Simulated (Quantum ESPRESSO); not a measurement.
# KF: infrared lines

KF in the cubic space group Pm3̄m, with a = 3.083 Å. The modes were computed with LDA in Quantum ESPRESSO, at the computed lattice constants. Each line is drawn with a width of 8 cm⁻¹, chosen for the plot; the lines are those of transverse modes, and the longitudinal ones of polar modes lie higher.

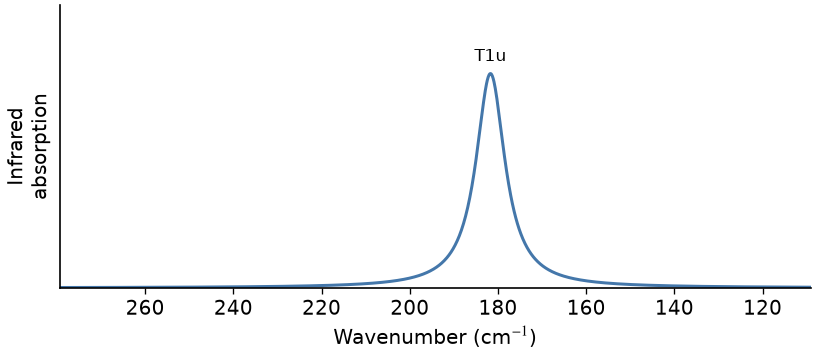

With two atoms in the primitive cell there are 3 optical modes. The two transverse ones lie at 181.7 cm⁻¹; the longitudinal one is lifted by its electric field.

KF normally takes another structure (Fm3̄m).

Wall times in the study that this comes from, which may hold more runs than are used here (LDA, KF, 2 atoms, k-mesh 6×6×6, cutoff 45 Ry), on shared hosts:

| program | run | hardware | wall time |
| --- | --- | --- | --- |
| Quantum ESPRESSO's pw.x | SCF | 4 MPI ranks of Arm Neoverse V2 | 1.8 s |
| Quantum ESPRESSO's ph.x | phonons by linear response | 4 MPI ranks of Arm Neoverse V2 | 14 s |
| Quantum ESPRESSO's dynmat.x | zone-centre modes, IR and Raman | 1 thread of Arm Neoverse V2 | 0.47 s |

Each time is that of one step. Some steps read the files of earlier runs, which need not all be listed here.

[This study's Quantum ESPRESSO runs used version 7.5.]
